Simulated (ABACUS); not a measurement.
System: TiC, space group Fm-3m (No. 225).

Input file:
```
INPUT_PARAMETERS
suffix              TiC
calculation         scf
basis_type          pw
pseudo_dir          ./
latname             fcc
symmetry            1
dft_functional      GGA_XC_HCTH_407
ecutwfc             84
pseudo_rcut         10
nspin               1
nbands              12
ks_solver           dav
smearing_method     fd
smearing_sigma      0.00367493
scf_thr             1e-08
scf_nmax            100
mixing_type         broyden
mixing_beta         0.7
cal_force           1
cal_stress          1
kpar                4
```

Command:
```bash
OMP_NUM_THREADS=1 mpirun -np 4 abacus > log
```

Method: DFT in plane waves or numerical atomic orbitals with pseudopotentials, no spin polarisation; energies at scaled volumes of the given cell, shape and fractions fixed, counted from the fit's minimum, third-order Birch-Murnaghan fit (ABACUS 3.10.1). Level: HCTH407.

| setting | value |
| --- | --- |
| k mesh | 9×9×9 |
| occupations | Fermi–Dirac |
| smearing width | 0.05 eV |
| potentials | PseudoDojo NC SR 0.5 PBE stringent |
| wave cutoff | 1143 eV |
| density cutoff | 4572 eV |
| program settings | basis pw |

Predict the energy and pressure against volume. The volume takes the values 9.55, 9.95, 10.36, 10.77 Å³/atom.

A third-order Birch–Murnaghan fit gives V0 = 9.97 Å³/atom, B0 = 243 GPa and B′ = 4.1. The energy is 14.52 meV/atom at volume 9.55 Å³/atom and 42.54 meV/atom at 10.77 Å³/atom; the lowest computed point is at volume 9.95 Å³/atom (0.02 meV/atom). The pressure falls from 11.40 GPa at volume 9.55 Å³/atom to −16.04 GPa at 10.77 Å³/atom, and changes sign near 9.97 Å³/atom.

```
volume (Å³/atom)  energy (meV/atom)  pressure (GPa)
            9.55              14.52           11.40
            9.95               0.02            0.29
           10.36              10.94           -8.73
           10.77              42.54          -16.04
```

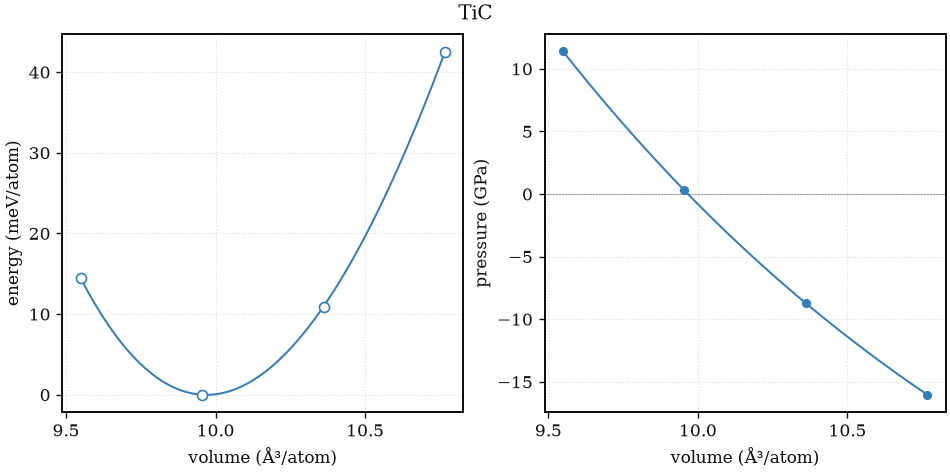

Cost: 5 timed runs behind this (HCTH407 equation of state; inputs of 2 atoms) took 4.9 to 20 s of wall time each (median 4.9 s), on 4 MPI ranks of Intel Xeon Platinum 8488C (Sapphire Rapids). The hosts were shared with other jobs.
